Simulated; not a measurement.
**Geometry relaxation, with input and output: CH$_{3}$CuNO (charge +1)**

System: CH$_{3}$CuNO, charge +1.
Method: RKS PBE-D4/def2-SVP.

Figures and captions count atoms from 1; the log counts them from 0 in places.

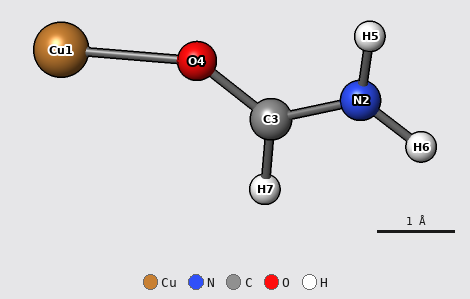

**Figure 1.** The starting structure (ball-and-stick view, seen at a tilt; atoms are numbered from 1 in the order of the input). Sticks mark near contacts.

**Results in brief**

```tsv
quantity	value
outcome	converged
total energy	−49235.8782 eV
mean-field energy	−49235.7787 eV
dispersion energy	−0.0995 eV
SCF solution under orbital rotations	stable
largest force (length of the vector) at the end	0.017 eV/Å
hardware	4 threads of Arm Neoverse V1, 23 GiB of memory available, shared host
wall time	6.5 s (CPU time 23 s)
peak memory	0.15 GiB
```

**The input**
```yaml
crystal:
  periodic: [false, false, false]
  atoms:
    - {symbol: Cu, position_ang: [0.150100, 0.025500, -2.980500]}
    - {symbol: N, position_ang: [0.213500, -0.093200, 1.118900]}
    - {symbol: C, position_ang: [-0.284100, 0.086600, -0.078600]}
    - {symbol: O, position_ang: [0.422700, -0.001400, -1.102400]}
    - {symbol: H, position_ang: [1.198600, -0.314900, 1.213600]}
    - {symbol: H, position_ang: [-0.348100, -0.026300, 1.956000]}
    - {symbol: H, position_ang: [-1.352700, 0.323900, -0.126900]}
basis:
  gaussian: {orbitals: def2-SVP}
total_charge: 1
hamiltonian: {xc: pbe, dispersion: d4}
relax: {f_tol: 0.03, max_steps: 250}
```

Run as:
```bash
dft run in.yaml --threads 4 --pin off --events-out ev --progress --plain --max-ram 9574MiB
```

**The program's output**
```
Functional definition: PBE
  name "PBE"
  cite "Perdew, Burke & Ernzerhof, Phys. Rev. Lett. 77, 3865 (1996) doi:10.1103/PhysRevLett.77.3865"
  parent pbe
  parameter kappa = 0.804
  parameter beta = 0.06672455060314922
  exchange = pbe_x(kappa = kappa, mu = beta*pi^2/3)
  correlation = pbe_c(beta = beta)
1031 factors; their error is unknown
mean field evaluation 1: about -49213.1426 eV, gradient 1.1e2 eV
mean field evaluation 2: about -48319.6655 eV, gradient 3.0e2 eV
mean field evaluation 4: about -49168.9324 eV, gradient 1.4e2 eV
mean field evaluation 8: about -49235.7368 eV, gradient 2.9e-1 eV
mean field -49235.73705794 eV, -1809.3799636982 hartree, gradient 1.0e-5 eV, S^2 0.000000; 0 other end points of the search recorded, 0 dependent functions left out
the calculation of the forces begins
reference -49235.73712781 eV, -1809.3799662659 hartree; 26, 26 occupied and 62, 62 virtual orbitals, 1031 factors
relax step   1: F+E_penalty+E_count = -49235.83641970 eV  Δ(F+E_penalty+E_count) = +0.000e0 eV  max|allowed force component| = 1.252e0 eV/Å  Δτ_max = 0.0000 Å  (46 SCF iters, accepted)
these checks for a lower state are left out or cut short: starts, cluster_reference, orbital_swaps, neighbouring_geometries, increment
1031 factors; their error is unknown
mean field evaluation 16: about -49235.7707 eV, gradient 2.0e-4 eV
mean field -49235.77064943 eV, -1809.3811981627 hartree, gradient 9.3e-6 eV, S^2 0.000000; 0 other end points of the search recorded, 0 dependent functions left out
the calculation of the forces begins
reference -49235.77071947 eV, -1809.3812007365 hartree; 26, 26 occupied and 62, 62 virtual orbitals, 1031 factors
relax step   2: F+E_penalty+E_count = -49235.86976015 eV  Δ(F+E_penalty+E_count) = -3.334e-2 eV  max|allowed force component| = 4.375e-1 eV/Å  Δτ_max = 0.0191 Å  (33 SCF iters, accepted)
these checks for a lower state are left out or cut short: starts, cluster_reference, orbital_swaps, neighbouring_geometries, increment
1031 factors; their error is unknown
mean field -49235.77742720 eV, -1809.3814472410 hartree, gradient 9.8e-6 eV, S^2 0.000000; 0 other end points of the search recorded, 0 dependent functions left out
the calculation of the forces begins
reference -49235.77749735 eV, -1809.3814498188 hartree; 26, 26 occupied and 62, 62 virtual orbitals, 1031 factors
relax step   3: F+E_penalty+E_count = -49235.87669782 eV  Δ(F+E_penalty+E_count) = -6.938e-3 eV  max|allowed force component| = 5.962e-2 eV/Å  Δτ_max = 0.0213 Å  (33 SCF iters, accepted)
these checks for a lower state are left out or cut short: starts, cluster_reference, orbital_swaps, neighbouring_geometries, increment
1031 factors; their error is unknown
mean field evaluation 32: about -49235.7776 eV, gradient 9.6e-6 eV
mean field -49235.77764378 eV, -1809.3814552003 hartree, gradient 9.7e-6 eV, S^2 0.000000; 0 other end points of the search recorded, 0 dependent functions left out
the calculation of the forces begins
reference -49235.77771400 eV, -1809.3814577807 hartree; 26, 26 occupied and 62, 62 virtual orbitals, 1031 factors
relax step   4: F+E_penalty+E_count = -49235.87702402 eV  Δ(F+E_penalty+E_count) = -3.262e-4 eV  max|allowed force component| = 1.153e-1 eV/Å  Δτ_max = 0.0109 Å  (32 SCF iters, accepted)
these checks for a lower state are left out or cut short: starts, cluster_reference, orbital_swaps, neighbouring_geometries, increment
1031 factors; their error is unknown
mean field -49235.77868927 eV, -1809.3814936214 hartree, gradient 1.1e-5 eV, S^2 0.000000; 0 other end points of the search recorded, 0 dependent functions left out
the calculation of the forces begins
reference -49235.77875968 eV, -1809.3814962088 hartree; 26, 26 occupied and 62, 62 virtual orbitals, 1031 factors
relax step   5: F+E_penalty+E_count = -49235.87809850 eV  Δ(F+E_penalty+E_count) = -1.074e-3 eV  max|allowed force component| = 6.745e-2 eV/Å  Δτ_max = 0.0217 Å  (32 SCF iters, accepted)
these checks for a lower state are left out or cut short: starts, cluster_reference, orbital_swaps, neighbouring_geometries, increment
1031 factors; their error is unknown
mean field -49235.77865633 eV, -1809.3814924107 hartree, gradient 1.0e-5 eV, S^2 0.000000; 0 other end points of the search recorded, 0 dependent functions left out
the calculation of the forces begins
reference -49235.77872683 eV, -1809.3814950016 hartree; 26, 26 occupied and 62, 62 virtual orbitals, 1031 factors
relax step   6: F+E_penalty+E_count = -49235.87812850 eV  Δ(F+E_penalty+E_count) = -3.000e-5 eV  max|allowed force component| = 1.663e-2 eV/Å  Δτ_max = 0.0060 Å  (33 SCF iters, accepted)
```

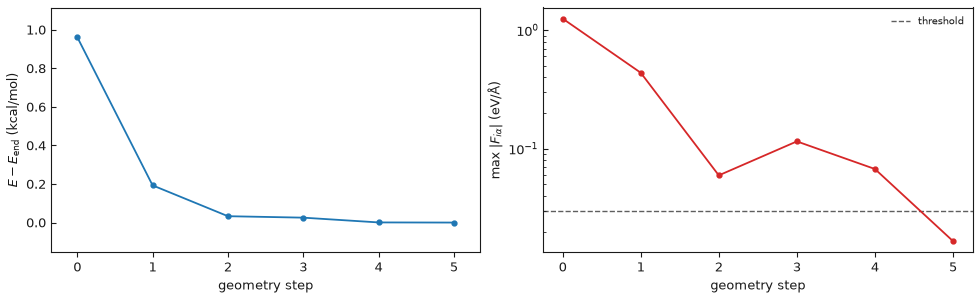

**Figure 2.** Progress of the relaxation, step by step (the first geometry is step 0 here and step 1 in the log).

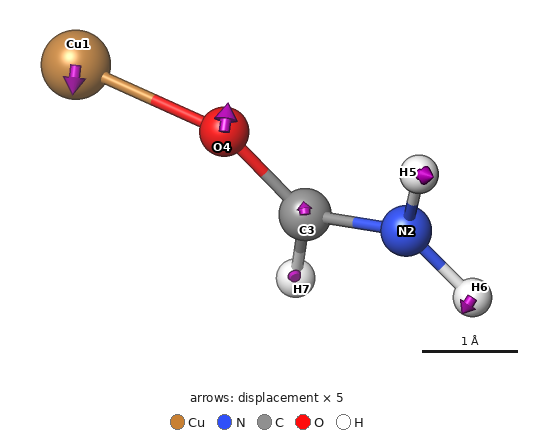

**Figure 3.** The starting structure with the displacements as pink arrows, magnified 5 times (ball-and-stick view, seen at a tilt). The two geometries are laid on each other by the best rigid fit. Cu1 moves most after the best rigid fit: 0.066 Å. Largest moves by element: Cu 0.066 Å, O 0.065 Å, H 0.043 Å, C 0.029 Å, N 0.011 Å. Among the contacts that change: Cu1–O4 1.898 → 1.861 Å, C3–H7 1.096 → 1.113 Å, N2–C3 1.309 → 1.326 Å, C3–O4 1.247 → 1.261 Å. Among the angles that change: Cu1–O4–C3 136.9° → 134.3°. After 5 geometry steps the energy has fallen by 0.96 kcal/mol. The largest force component goes from 1.3 to 0.017 eV/Å. (Atoms are counted from 1 in the order of the input.)

```
1031 factors; their error is unknown
mean field -49235.77865633 eV, -1809.3814924107 hartree, gradient 1.6e-5 eV, S^2 0.000000; 1 other end points of the search recorded, 0 dependent functions left out
the calculation of the forces begins
reference -49235.77872683 eV, -1809.3814950016 hartree; 26, 26 occupied and 62, 62 virtual orbitals, 1031 factors
Total energy: -49235.87819900 eV, -1809.3851505364 hartree
Atom 0 at     0.119431     0.078946    -2.956459 Å, force     0.003864    -0.000750     0.001951 eV/Å
Atom 1 at     0.223947    -0.090543     1.122784 Å, force    -0.015615     0.003309    -0.000761 eV/Å
Atom 2 at    -0.274515     0.065314    -0.096130 Å, force     0.016628    -0.003989     0.000655 eV/Å
Atom 3 at     0.440386    -0.057965    -1.128052 Å, force    -0.007078     0.002075    -0.015829 eV/Å
Atom 4 at     1.216415    -0.318050     1.250868 Å, force     0.002596    -0.000658     0.003947 eV/Å
Atom 5 at    -0.366325     0.011872     1.952213 Å, force     0.000862     0.000169    -0.001539 eV/Å
Atom 6 at    -1.359339     0.310627    -0.145124 Å, force    -0.001256    -0.000156     0.011576 eV/Å
Dipole moment:    -0.229884     0.039134     0.337016 e Å
```

**Trajectory as extended XYZ (Å, eV, eV/Å), 6 frames, from step=1 to step=6**
```
7
Properties=species:S:1:pos:R:3:forces:R:3 step=1 energy=-49235.83642
Cu    0.1501    0.0255   -2.9805    0.0300   0.0213   0.4160
N     0.2135   -0.0932    1.1189    0.2804  -0.0903   0.4451
C    -0.2841    0.0866   -0.0786   -0.4109   0.1037  -0.1925
O     0.4227   -0.0014   -1.1024    0.5513  -0.1006  -1.2519
H     1.1986   -0.3149    1.2136    0.5270  -0.1207   0.1265
H    -0.3481   -0.0263    1.9560   -0.3621   0.0673   0.4394
H    -1.3527    0.3239   -0.1269   -0.6157   0.1193   0.0174
7
Properties=species:S:1:pos:R:3:forces:R:3 step=2 energy=-49235.86976
Cu    0.1460    0.0360   -2.9810    0.0153   0.0154   0.2857
N     0.2176   -0.0950    1.1244    0.1424  -0.0317   0.0738
C    -0.2835    0.0833   -0.0858   -0.1453   0.0273  -0.0929
O     0.4281   -0.0102   -1.1184    0.1397  -0.0458  -0.4375
H     1.2105   -0.3202    1.2275    0.1279  -0.0252   0.0621
H    -0.3532   -0.0150    1.9657   -0.1229   0.0281   0.0826
H    -1.3655    0.3212   -0.1324   -0.1572   0.0320   0.0262
7
Properties=species:S:1:pos:R:3:forces:R:3 step=3 energy=-49235.87670
Cu    0.1390    0.0495   -2.9662   -0.0076   0.0127   0.0504
N     0.2207   -0.0964    1.1234    0.0565  -0.0111  -0.0370
C    -0.2819    0.0746   -0.0926   -0.0420   0.0596   0.0200
O     0.4320   -0.0240   -1.1273    0.0156  -0.0414  -0.0271
H     1.2168   -0.3193    1.2368   -0.0296   0.0050   0.0223
H    -0.3585   -0.0044    1.9624   -0.0138   0.0023  -0.0415
H    -1.3680    0.3201   -0.1365    0.0209  -0.0270   0.0129
7
Properties=species:S:1:pos:R:3:forces:R:3 step=4 energy=-49235.87702
Cu    0.1331    0.0563   -2.9599   -0.0133   0.0135  -0.0279
N     0.2225   -0.0941    1.1224    0.0324   0.0294  -0.0292
C    -0.2778    0.0804   -0.0941   -0.0447  -0.1153   0.0084
O     0.4342   -0.0327   -1.1293    0.0117   0.0194   0.0613
H     1.2166   -0.3230    1.2415   -0.0261   0.0132   0.0114
H    -0.3617    0.0009    1.9576    0.0005   0.0026  -0.0307
H    -1.3669    0.3124   -0.1381    0.0395   0.0372   0.0067
7
Properties=species:S:1:pos:R:3:forces:R:3 step=5 energy=-49235.87810
Cu    0.1228    0.0754   -2.9597   -0.0016   0.0019  -0.0007
N     0.2241   -0.0907    1.1224    0.0299  -0.0077  -0.0050
C    -0.2739    0.0665   -0.0965   -0.0675   0.0125   0.0343
O     0.4375   -0.0539   -1.1303    0.0229  -0.0061  -0.0149
H     1.2166   -0.3185    1.2520   -0.0051   0.0019   0.0019
H    -0.3671    0.0100    1.9513   -0.0019   0.0020  -0.0008
H    -1.3601    0.3114   -0.1392    0.0232  -0.0046  -0.0148
7
Properties=species:S:1:pos:R:3:forces:R:3 step=6 energy=-49235.87813
Cu    0.1194    0.0789   -2.9565    0.0039  -0.0008   0.0020
N     0.2239   -0.0905    1.1228   -0.0156   0.0033  -0.0008
C    -0.2745    0.0653   -0.0961    0.0166  -0.0040   0.0007
O     0.4404   -0.0580   -1.1281   -0.0071   0.0021  -0.0158
H     1.2164   -0.3180    1.2509    0.0026  -0.0007   0.0039
H    -0.3663    0.0119    1.9522    0.0009   0.0002  -0.0015
H    -1.3593    0.3106   -0.1451   -0.0013  -0.0002   0.0116
```
